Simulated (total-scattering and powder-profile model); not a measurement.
# Peak width and particle size: MoF₆

MoF₆ in the cubic space group Im3̄m, a = 6.335 Å (computed by DFT). The scattering of X-rays by spheres cut from this crystal, 2.4, 3 and 3.6 nm across, was summed over all pairs of atoms (Debye's formula). The particles keep the crystal's positions; real surfaces would relax.

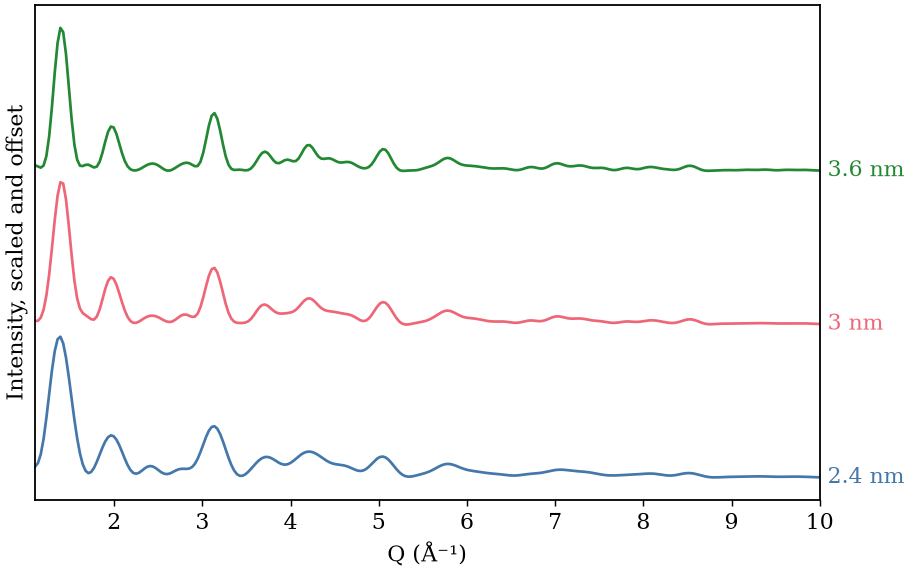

The strongest peak of the largest particle stands at 1.39 Å⁻¹. Its width at half height, counted from the valleys beside it, shrinks from 0.22 Å⁻¹ at 3 nm to 0.19 Å⁻¹ at 3.6 nm. A sphere of diameter D gives peaks about 7/D wide, 0.19 Å⁻¹ for 3.6 nm. The smallest particle has only 371 atoms, the largest 1345. With so few, the lines of the crystal become broad humps. Whether MoF₆ takes this structure at room conditions isn't tested here.
